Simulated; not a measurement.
# Formation energy of Br_i in BaBr₂

A Br interstitial, placed in a void with 4 neighbours (Br_i) in BaBr₂ (Pnma), in a supercell of 72 atoms, by r²SCAN, at geometries from PBEsol. Formation energies are given with chemical potentials of the pure elements. For Br this is the Br-rich limit, where the defect costs the least; under Ba-rich conditions every energy is 3.81 eV higher. The solid line is the lowest formation energy, dotted lines continue each charge state, and the slope is the charge.

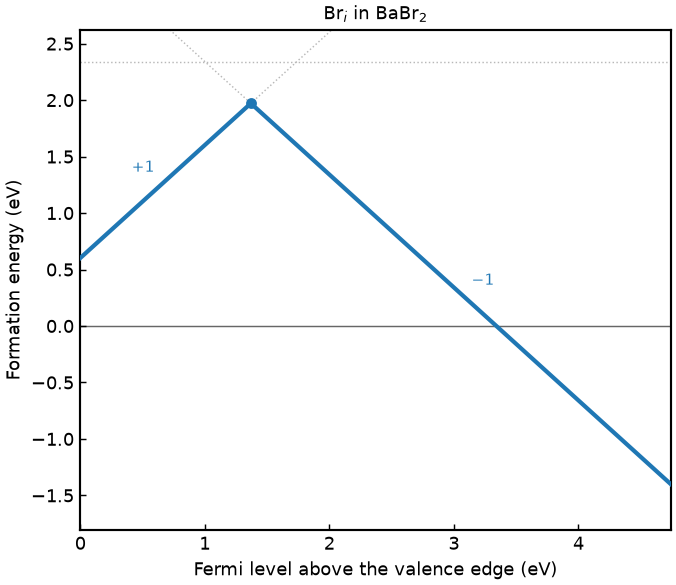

As the Fermi level rises through the gap, the lowest state goes +1 → −1. The transition level is ε(+1/−1) = 1.37 eV, counted from the valence edge. 0 is never the lowest state: the defect goes from +1 straight to −1, which is called negative-U behaviour. The formation energy is negative above about 3.3 eV; the crystal would take up the defect until the Fermi level leaves that range.

Charge states from +1 to −1 were run. Only this site was run; in some charge states another one may be lower. Charged states carry corrections for the periodic images and the potential's zero, of up to 0.23 eV. The gap is 4.74 eV in r²SCAN, as a rule still less than the measured one. Whether BaBr₂ takes this structure at room conditions isn't tested here.

Unless a measurement is named, the values are calculated.

Measured cost of this study's runs, whether or not they are used above, all on 4 threads of Arm Neoverse V1, shared host:

| run | level | formula | atoms | charge | k-mesh | cutoff | wall time |
| --- | --- | --- | --- | --- | --- | --- | --- |
| SCF | r2SCAN | Ba24Br49 | 73 | -1 | 1×1×1 | 500 eV | 2.3 min |
| SCF and fields at the nuclei | r2SCAN, spin-polarised | Ba24Br49 | 73 | 0 | 1×1×1 | 500 eV | 6 min |
| SCF | r2SCAN | Ba24Br49 | 73 | +1 | 1×1×1 | 500 eV | 2.4 min |
| SCF and bands | r2SCAN | BaBr2 | 12 | 0 | 2×3×1 | 500 eV | 4.5 min |
| place-levels (post-processing) | r2SCAN | Ba24Br49 | 73 | 0 | – | – | 0.23 s |

Each time is that of one step. Some steps read the files of earlier runs, which need not all be listed here.
